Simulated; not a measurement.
# Real and imaginary parts of ε for SiO₂

Quartz (SiO₂), space group P3₁21 (No. 152); a = 4.916 Å and c = 5.409 Å. The response was computed with r²SCAN, for independent particles, on a mesh of 6 × 6 × 4 k-points, with Gaussian lines of 0.25 eV full width.

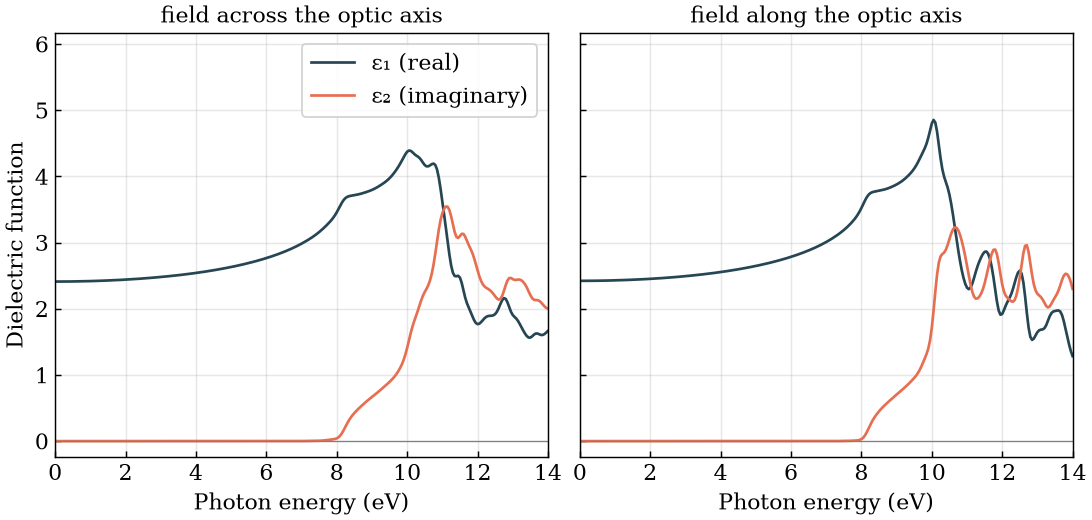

With the ions held still, the dielectric constant at zero frequency is 2.41 with the field across the optic axis; its root, 1.55, is the refractive index between the lattice vibrations and the gap. ε₂ is largest at 11.1 eV, where it reaches 3.55, with a further clear peak at 12.9 eV. This ε₁ stays positive throughout the range shown. With the field along the optic axis, ε₁ starts from 2.42 (an index of 1.56). ε₂ is largest at 10.7 eV, where it reaches 3.23, with further clear peaks at 11.8, 12.7 and 13.8 eV. This ε₁ stays positive throughout the range shown. The smallest vertical gap on the mesh is 6.96 eV, yet ε₂ stays very small up to about 8.1 eV: the transitions in between are weak.

Weak waves in the curves can still stem from the k-mesh. No excitons are included, and in a crystal with so wide a gap they dominate the measured onset. Local fields are left out too. The smallest gap of all, 6.66 eV on the mesh, is indirect; the weak absorption that sets in there needs phonons and is missing here. r²SCAN as a rule gives too small gaps, so direct absorption probably starts at a higher energy in the real crystal.

Measured cost: 66 s on 4 threads of Arm Neoverse V1, shared host (SCF and optical response, r2SCAN, SiO2, 9 atoms, k-mesh 5×5×4, cutoff 500 eV, dense mesh 6×6×4).
